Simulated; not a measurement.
**HfSiO4: muon and muonium states**

Wanted: stable muon positions in HfSiO4, their energies and their couplings to electrons and nuclei. The muon is a hydrogen atom in the runs.

Main program and level: unnamed code; DFT, PBE, plane-wave PAW, PAW set soft_2, spin-polarised where the cell is neutral, scalar-relativistic.

### Step 1. Starting point

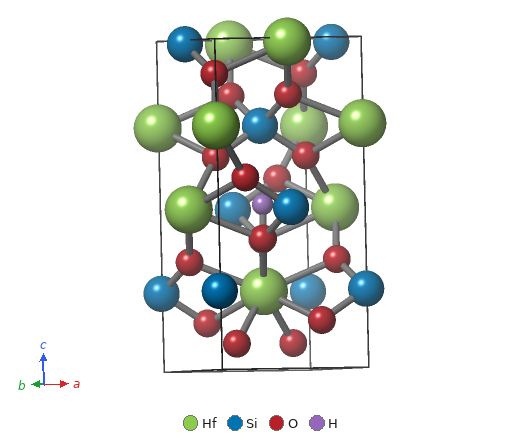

Start, viewed slightly off an axis; hafnium green, silicon blue, oxygen red, hydrogen purple. Bonds to atoms that aren't drawn are left out. Some periodic images of atoms are drawn too.

The cell holds 25 atoms: 4 Hf, 4 Si, 16 O and 1 H. Cell: a = 5.522 Å, b = 5.522 Å, c = 9.295 Å, α = 90.0°, β = 90.0°, γ = 65.4°. It derives from HfSiO4 (Hafnon). Nearest the centre at fractional (0.005, 0.498, 0.512): H25 at 0.00 Å, O19 at 1.80 Å, O13 at 1.82 Å, O22 at 1.91 Å, O16 at 1.94 Å, Si8 at 2.21 Å, Hf3 at 2.44 Å, O11 at 2.60 Å. The cell carries charge +1.

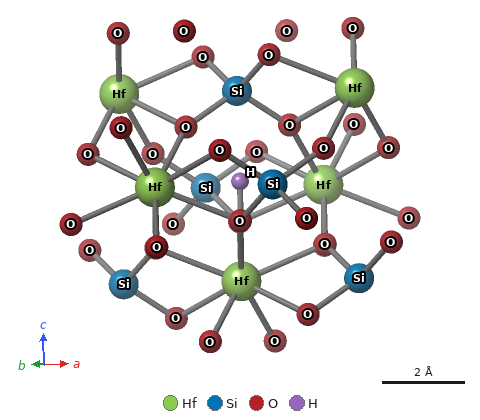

The atoms within 5 Å of the centre. Bonds to atoms that aren't drawn are left out.

### Step 2. Start at (0.005, 0.498, 0.512), cell charge +1

The muon is put into a void, 1.80 Å from the nearest atom. The cell has one electron fewer, as for a bare positive muon.

Input file input.yaml:

```yaml
crystal:
  lattice:
    - [3.28625, -3.28625, -2.9816]
    - [3.28625, -3.28625, 2.9816]
    - [-6.5725, -6.5725, 0.0]
  atoms:
    - { symbol: Hf, position: [0.5, 0.5, 0.5] }
    - { symbol: Hf, position: [0.0, 0.0, 0.0] }
    - { symbol: Hf, position: [0.0, 0.5, 0.25] }
    - { symbol: Hf, position: [0.5, 0.0, 0.75] }
    - { symbol: Si, position: [0.0, 0.0, 0.5] }
    - { symbol: Si, position: [0.5, 0.5, 0.0] }
    - { symbol: Si, position: [0.5, 0.0, 0.25] }
    - { symbol: Si, position: [0.0, 0.5, 0.75] }
    - { symbol: O, position: [0.22755, 0.58795, 0.09225] }
    - { symbol: O, position: [0.72755, 0.08795, 0.59225] }
    - { symbol: O, position: [0.41205, 0.27245, 0.34225] }
    - { symbol: O, position: [0.91205, 0.77245, 0.84225] }
    - { symbol: O, position: [0.91205, 0.27245, 0.40775] }
    - { symbol: O, position: [0.41205, 0.77245, 0.90775] }
    - { symbol: O, position: [0.22755, 0.08795, 0.15775] }
    - { symbol: O, position: [0.72755, 0.58795, 0.65775] }
    - { symbol: O, position: [0.58795, 0.72755, 0.34225] }
    - { symbol: O, position: [0.08795, 0.22755, 0.84225] }
    - { symbol: O, position: [0.08795, 0.72755, 0.40775] }
    - { symbol: O, position: [0.58795, 0.22755, 0.90775] }
    - { symbol: O, position: [0.77245, 0.91205, 0.15775] }
    - { symbol: O, position: [0.27245, 0.41205, 0.65775] }
    - { symbol: O, position: [0.77245, 0.41205, 0.09225] }
    - { symbol: O, position: [0.27245, 0.91205, 0.59225] }
    - { symbol: H, position: [0.00488, 0.49817, 0.51243] }
total_charge: 1
kpoints:
  mp_grid: { grid: [2, 2, 1] }
scf:
  lower_state_search: "off"
  occupations: { method: fermi_dirac, width: 0.02 }
hamiltonian:
  xc: pbe
output:
  efg:
    contact_densities: true
    quadrupole_moments_barn: { Hf: 3.365, O: -0.02558 }
  forces: true
# [... lines on directions and stored grids left out ...]
relax:
  f_tol: 0.03
  max_steps: 35
```

Started as:

```console
dft run input.yaml --threads 2 --pin off --max-ram 5120MiB --backend cpu --events-out ev --progress --plain --runs-dir out
```

Numbers of over 12 decimals in the logs are rounded to 6 here.

What it wrote:

```text
Hf: output.efg is read without spin–orbit coupling, which moves field gradients at and beside such atoms by some per cent and up to a factor of two; PAW files take it under magnetization.noncollinear and magnetization.spin_orbit
Engine: dft, aarch64-unknown-linux-gnu
Pseudopotentials: kind: paw
Pseudopotential: Hf, paw, valence charge 26, recommended cutoff 420 eV (normal), Hf.paw
Pseudopotential: Si, paw, valence charge 4, recommended cutoff 420 eV (normal), Si.paw
Pseudopotential: O, paw, valence charge 6, recommended cutoff 420 eV (normal), O.paw
Pseudopotential: H, paw, valence charge 1, recommended cutoff 420 eV (normal), H.paw
Functional definition: PBE
  parameter kappa = 0.804
  parameter beta = 0.066725
  exchange = pbe_x(kappa = kappa, mu = beta*pi^2/3)
  correlation = pbe_c(beta = beta)
Crystal: 25 atoms, lattice volume = 257.597 Å³
Basis set: ecut = 420 eV, 5021 PW (Γ), exchange–correlation on 80×80×128 points (8 copies of the dense FFT grid, shifted against one another)
Bands: 133, of which v1, the nominal top of the filled ones, is band 108 counted from 1 (107 counted from 0)
Symmetry: 1 space group operations
Space group: P1 (ITA 1), of the structure as read, at distance tolerance 6.4e-5 Å
k-points: 4
Non-local potential: Hf, projectors of the file, l = 0: 3, l = 1: 2, l = 2: 2, l = 3: 3
Non-local potential: Si, projectors of the file, l = 0: 2, l = 1: 2, l = 2: 2
Non-local potential: O, projectors of the file, l = 0: 2, l = 1: 2, l = 2: 1
Non-local potential: H, projectors of the file, l = 0: 2, l = 1: 1
PAW form: soft (Blöchl's): semilocal exchange-correlation on the pseudo side does not see the compensation charge
PAW one-centre angular grid: Hf, 590 points (default); XC on 64 Gauss nodes
PAW one-centre angular grid: Si, 110 points (default); XC on 64 Gauss nodes
PAW one-centre angular grid: O, 110 points (default); XC on 64 Gauss nodes
PAW one-centre angular grid: H, 110 points (default); XC on 64 Gauss nodes
Initial density: superposition of atomic densities (neutral atoms scaled as one to the charged cell's electrons: chi_scale 0, normalization atom), corrected by the library's trained network
Initial wavefunctions: pseudopotential atomic-orbital guess
Functional: x = pbe(κ = 0.804, μ = 0.219515), c = pbe(β = 0.066725)
SCF iter   1: F=—  HF=-74569.408246 eV  |F-HF|=—  |Δ(HF+E_count)|=         —  Δρ=2.24e-2  dr2=2.16e0  ethr=1.77e-3  ⟨swp⟩=6.0  Hψ=1924  notcnv=0  defer=50
preconditioner: auto → Resta (q_TF=auto, 2.649 Å⁻¹)  ε∞=4.5  [insulator: Δε(μ)=3.328 eV  Ē_g=17.780 eV  σ=0.020 eV  W_gap=1.00  n_scr=82 (ndim 8)  ℏωp=33.4 eV  f_vac=0.037  D(μ)=0.00/eV (n_scr^D=0)  ε∞_Penn≈4.5]
[...]
Fermi energy:    12.889523 eV
[...]
--- Forces (eV/Å), atoms counted from 1 ---
  atom   1  Hf    -0.00721975    -0.00455039     0.00769381
  atom   2  Hf    -0.00124562     0.00406237    -0.00279632
  atom   3  Hf    -0.00038617    -0.01192866     0.01181315
  atom   4  Hf    -0.00476250    -0.00191070    -0.00084587
  atom   5  Si    -0.02203888    -0.00764332    -0.00381031
  atom   6  Si     0.00469996     0.00392253     0.00895179
  atom   7  Si     0.00254844     0.00358642    -0.01081551
  atom   8  Si     0.01125948     0.00304209     0.00140987
[...]
atom  22  O      0.00457778     0.00139199     0.00379590
  atom  23  O      0.00033982    -0.00740294    -0.00236142
  atom  24  O      0.00349459    -0.00128081    -0.00488297
  atom  25  H      0.00054540     0.00047757    -0.00347432
  max |Σ_I F_I| component: 1.25e-4 eV/Å
--- PAW observables at the nuclei: V_zz in 10²¹ V/m², potentials from the cell's mean, atoms counted from 1 ---
[...]
atom  24  O  V_zz =    -4.866396   η = 0.9547   by run symmetry: allowed   C_q = +3.0100 MHz
            electrostatic potential = -626.466710 V   contact ρ = 2155.250407 e/Å³
  atom  25  H  V_zz =    +2.332081   η = 0.1386   by run symmetry: allowed
            electrostatic potential = -42.728124 V   contact ρ = 2.617911 e/Å³
--- Band table (eV) ---
  k-point 0: bands = [... 104 lower, 9.6414, 9.6603, 9.7719, 10.1223, 15.6839, 15.7111, 16.0748, 16.1266, ... 21 higher]
  k-point 1: bands = [... 104 lower, 9.6804, 9.8149, 9.8405, 9.9376, 15.7997, 15.9355, 16.0446, 16.2422, ... 21 higher]
  k-point 2: bands = [... 104 lower, 9.7046, 9.7576, 9.8074, 10.0071, 15.7214, 15.8216, 16.1125, 16.1940, ... 21 higher]
  k-point 3: bands = [... 104 lower, 9.3830, 9.4098, 9.5184, 9.6643, 15.6661, 15.7432, 16.3375, 16.3686, ... 21 higher]
--- Relaxed structure (12 steps of the walk, 11 accepted, 0 SCFs on fresh bases) ---
  F+E_penalty+E_count = -74571.00582191 eV   max|allowed force component| = 2.204e-2 eV/Å
  atoms:
    - { symbol: Hf, position: [0.509605, 0.485999, 0.501345] }
    - { symbol: Hf, position: [0.00211819, -0.00842405, -0.000415222] }
    - { symbol: Hf, position: [-0.0027192, 0.488673, 0.237850] }
    - { symbol: Hf, position: [0.506140, -0.00630972, 0.753000] }
    - { symbol: Si, position: [0.00624276, 0.00981566, 0.508013] }
    - { symbol: Si, position: [0.500168, 0.492287, -0.00209973] }
    - { symbol: Si, position: [0.500398, -0.0042448, 0.251123] }
    - { symbol: Si, position: [0.010400, 0.491610, 0.752884] }
    - { symbol: O, position: [0.232583, 0.588474, 0.096364] }
    - { symbol: O, position: [0.740580, 0.101564, 0.605064] }
    - { symbol: O, position: [0.405973, 0.269951, 0.346341] }
    - { symbol: O, position: [0.907203, 0.759771, 0.849281] }
    - { symbol: O, position: [0.916287, 0.259788, 0.400239] }
    - { symbol: O, position: [0.411252, 0.757199, 0.898672] }
    - { symbol: O, position: [0.234482, 0.088020, 0.150743] }
    - { symbol: O, position: [0.760907, 0.593709, 0.637779] }
[...]
- { symbol: O, position: [0.783188, 0.905903, 0.165831] }
    - { symbol: O, position: [0.288390, 0.408972, 0.664500] }
    - { symbol: O, position: [0.778129, 0.405674, 0.086494] }
    - { symbol: O, position: [0.292436, 0.902688, 0.584746] }
    - { symbol: H, position: [-0.064128, 0.652567, 0.503959] }
[key lines of the parts left out:]
SCF converged after 6 iterations
Free energy (F): -74571.005822 eV
```

Elapsed: 64 s, on 2 threads of Arm Neoverse V2, shared host; peak memory 0.77 GiB; 2 min of CPU time.

Relaxation path:

```
step  energy less that of the first step (eV)  largest force component (eV/Å)
   1                                   0.0000                          2.3368
   2                                  -0.6483                          0.8129
   3                                  -0.9127                          0.6696
   4                                  -1.2197                          1.1249
   5                                  -1.6030                          1.2825
   6                                  -2.0620                          0.7960
   7                                  -2.2910                          0.4170
   8                                  -2.3983                          0.1932
   9                                  -2.4152                          0.1306
  10                                  -2.4148                          0.3105
  11                                  -2.4184                          0.0576
  12                                  -2.4193                          0.0220
```

Relaxation step 10 was tried and not accepted.

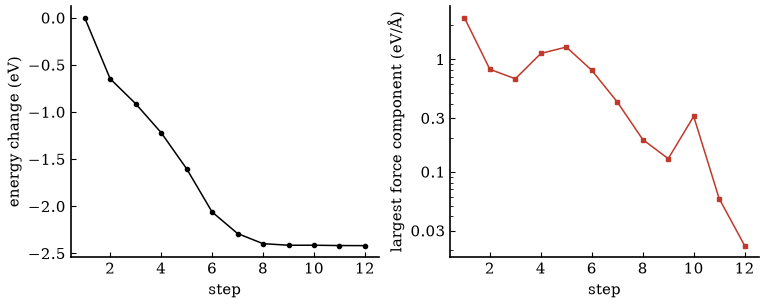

Energy and largest force along the relaxation.

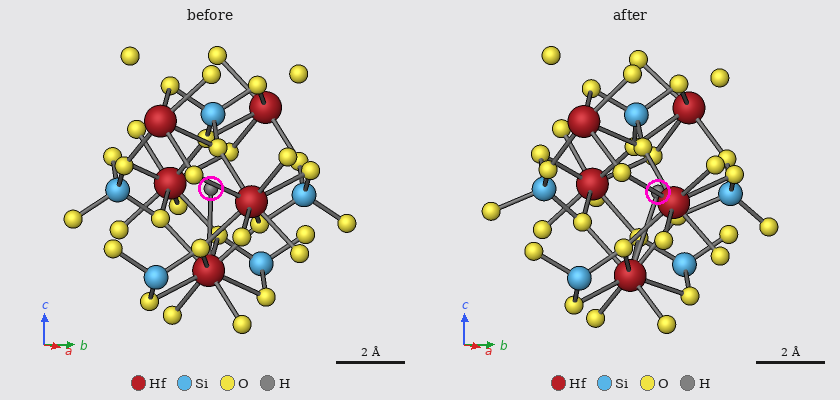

Before and after: the atoms that start within 5 Å of the centre. H25, which moves most, is ringed if it is among them. Bonds to atoms that aren't drawn are left out.

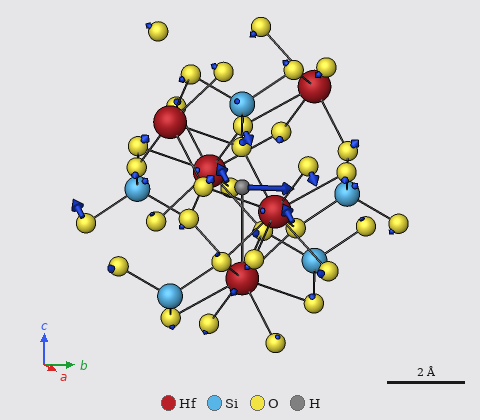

Displacements in the relaxation near the centre, exaggerated; the longest in the cell stands for 0.78 Å. Bonds to atoms that aren't drawn are left out.

The atoms that moved most (Å):

```
atom      dx      dy      dz  length
 H25   0.336  -0.225   0.666   0.779
 O19  -0.369   0.026   0.100   0.383
 O16   0.260   0.003  -0.082   0.273
 O10   0.003  -0.172   0.002   0.172
 O17  -0.056   0.125   0.013   0.137
 Hf3   0.034   0.126  -0.026   0.133
 O24   0.084   0.014  -0.088   0.122
 O14   0.007   0.112  -0.043   0.121
```

Final coordinates:

```cif
data_structure
_symmetry_space_group_name_H-M 'P 1'
_symmetry_Int_Tables_number 1
_cell_length_a 5.5217
_cell_length_b 5.5217
_cell_length_c 9.2949
_cell_angle_alpha 90.000
_cell_angle_beta 90.000
_cell_angle_gamma 65.365
_cell_volume 257.60
loop_
_atom_site_label
_atom_site_type_symbol
_atom_site_fract_x
_atom_site_fract_y
_atom_site_fract_z
_atom_site_occupancy
Hf1 Hf 0.50961 0.48600 0.50135 1
Hf2 Hf 0.00212 0.99158 0.99958 1
Hf3 Hf 0.99728 0.48867 0.23785 1
Hf4 Hf 0.50614 0.99369 0.75300 1
Si5 Si 0.00624 0.00982 0.50801 1
Si6 Si 0.50017 0.49229 0.99790 1
Si7 Si 0.50040 0.99576 0.25112 1
Si8 Si 0.01040 0.49161 0.75288 1
O9 O 0.23258 0.58847 0.09636 1
O10 O 0.74058 0.10156 0.60506 1
O11 O 0.40597 0.26995 0.34634 1
O12 O 0.90720 0.75977 0.84928 1
O13 O 0.91629 0.25979 0.40024 1
O14 O 0.41125 0.75720 0.89867 1
O15 O 0.23448 0.08802 0.15074 1
O16 O 0.76091 0.59371 0.63778 1
O17 O 0.57197 0.71599 0.33706 1
O18 O 0.08621 0.21257 0.83646 1
O19 O 0.04121 0.71422 0.43390 1
O20 O 0.58585 0.21170 0.91330 1
O21 O 0.78319 0.90590 0.16583 1
O22 O 0.28839 0.40897 0.66450 1
O23 O 0.77813 0.40567 0.08649 1
O24 O 0.29244 0.90269 0.58475 1
H25 H 0.93587 0.65257 0.50396 1
```

Nearest to the muon at the end: O 1.02 Å, O 1.69 Å, Si 2.16 Å, O 2.38 Å, O 2.42 Å, O 2.44 Å. The second moment of the nuclear dipoles gives a zero-field width Δ of 0.023 μs⁻¹, carried by rare isotopes, so the decay isn't the Gaussian Kubo-Toyabe form.

### Step 3. Start at (0.005, 0.498, 0.512), neutral cell

The muon is put into a void, 1.80 Å from the nearest atom. The cell keeps the electron, as for muonium.

input.yaml: that of step 2 with these lines changed.

```diff
@@ -30,4 +30,5 @@
     - { symbol: O, position: [0.27245, 0.91205, 0.59225] }
-    - { symbol: H, position: [0.00488, 0.49817, 0.51243] }
-total_charge: 1
+    - { symbol: H, position: [0.00488, 0.49817, 0.51243], spin: 0.8 }
+magnetization:
+  spin_polarized: true
 kpoints:
```

What it wrote:

```text
[...]
Crystal: 25 atoms, lattice volume = 257.597 Å³
Basis set: ecut = 420 eV, 5021 PW (Γ), exchange–correlation on 80×80×128 points (8 copies of the dense FFT grid, shifted against one another)
Bands: 134, of which v1, the nominal top of the filled ones, is band 109 counted from 1 (108 counted from 0)
Symmetry: 1 space group operations
[...]
k-points: 4
[...]
Starting moments: Σ|m| = 0.8 μB on 1 of 25 sites
[...]
SCF iter   1: F=—  HF=-74571.887433 eV  |F-HF|=—  |Δ(HF+E_count)|=         —  Δρ=5.70e-2 (↑5.70e-2 ↓5.48e-2)  dr2=5.87e1  dr2_m=1.48e-1  M=0.199 μB ∫|m|=0.379 μB  β_m=0.30  ethr=3.10e-3  ⟨swp⟩=6.0  Hψ=3780  notcnv=0  defer=52
[...]
spin=Collinear: Kerker preconditioning applied to the charge; magnetization (m = ρ↑ − ρ↓) channel mixes plain (no charge-response kernel on spin).
[...]
- { symbol: Si, position: [0.00010886, 7.758168590433893e-6, 0.499411] }
    - { symbol: Si, position: [0.500160, 0.499979, 0.00216196] }
    - { symbol: Si, position: [0.500239, -8.630315701596558e-5, 0.252097] }
    - { symbol: Si, position: [0.000125936, 0.500027, 0.753958] }
    - { symbol: O, position: [0.226710, 0.587160, 0.094381] }
    - { symbol: O, position: [0.730125, 0.078660, 0.593833] }
    - { symbol: O, position: [0.401654, 0.271382, 0.347670] }
    - { symbol: O, position: [0.909265, 0.773701, 0.845697] }
    - { symbol: O, position: [0.884050, 0.258187, 0.394378] }
    - { symbol: O, position: [0.410758, 0.772904, 0.908803] }
    - { symbol: O, position: [0.228729, 0.086228, 0.158565] }
    - { symbol: O, position: [0.725001, 0.582048, 0.662059] }
[...]
- { symbol: O, position: [0.771792, 0.913564, 0.158612] }
    - { symbol: O, position: [0.275483, 0.418298, 0.662315] }
    - { symbol: O, position: [0.773711, 0.412814, 0.094296] }
    - { symbol: O, position: [0.270241, 0.921744, 0.593647] }
    - { symbol: H, position: [0.00112299, 0.498597, 0.483479] }
[key lines of the parts left out:]
SCF converged after 4 iterations
Magnetization: 1.0000 μB (109.0000 up, 108.0000 down)
Free energy (F): -74555.680626 eV
Fermi energy:    13.301979 eV
```

Elapsed: 90 s, on 2 threads; peak memory 0.85 GiB; 2.9 min of CPU time.

The steps of the relaxation:

```
step  energy less that of the first step (eV)  largest force component (eV/Å)
   1                                   0.0000                          1.3188
   2                                  -0.2632                          0.5671
   3                                  -0.3579                          0.2449
   4                                  -0.3882                          0.2069
   5                                  -0.4016                          0.1506
   6                                  -0.4109                          0.1596
   7                                  -0.4122                          0.1268
   8                                  -0.4145                          0.0079
   9                                  -0.4145                          0.0079
```

The atoms that moved most (Å):

```
atom      dx      dy      dz  length
 H25   0.179   0.201   0.012   0.270
 O13  -0.051   0.227   0.041   0.236
 O19   0.224  -0.052  -0.042   0.233
 O17   0.003  -0.075  -0.030   0.080
 O11  -0.073   0.002   0.028   0.078
 O22   0.000  -0.061   0.010   0.061
 O16  -0.056  -0.001  -0.010   0.057
 O24   0.015  -0.034   0.035   0.051
```

The relaxed structure:

```
Hf Si O H
1.0
     3.28625   -3.28625   -2.98160
     3.28625   -3.28625    2.98160
    -6.57250   -6.57250    0.00000
Hf Si O H
4 4 16 1
Direct
  0.50013 0.49999 0.50008
  0.00015 0.99996 0.00301
  0.00022 0.49990 0.25384
  0.50012 0.00003 0.75327
  0.00011 0.00001 0.49941
  0.50016 0.49998 0.00216
  0.50024 0.99991 0.25210
  0.00013 0.50003 0.75396
  0.22671 0.58716 0.09438
  0.73012 0.07866 0.59383
  0.40165 0.27138 0.34767
  0.90926 0.77370 0.84570
  0.88405 0.25819 0.39438
  0.41076 0.77290 0.90880
  0.22873 0.08623 0.15857
  0.72500 0.58205 0.66206
  0.59878 0.72849 0.34772
  0.09083 0.22619 0.84555
  0.11594 0.74145 0.39468
  0.58943 0.22696 0.90891
  0.77179 0.91356 0.15861
  0.27548 0.41830 0.66231
  0.77371 0.41281 0.09430
  0.27024 0.92174 0.59365
  0.00112 0.49860 0.48348
```

Nearest to the muon at the end: O 1.89 Å, O 1.89 Å, Hf 2.13 Å, O 2.17 Å, O 2.17 Å, O 2.40 Å. The cell keeps 1.00 μB; muon coupling A_iso 3884 MHz.

(Part 1 of 2 ends here.)

[Logs are printed without paths, hosts, clocks, repeated set-up lines and the standing remarks that a program may print on its own settings, such as how far it seeks lower states.]

[Hosts, paths, dates, database ids (printed as entryN), source tags and the programs' standing remarks are cut or masked in the printed files.]
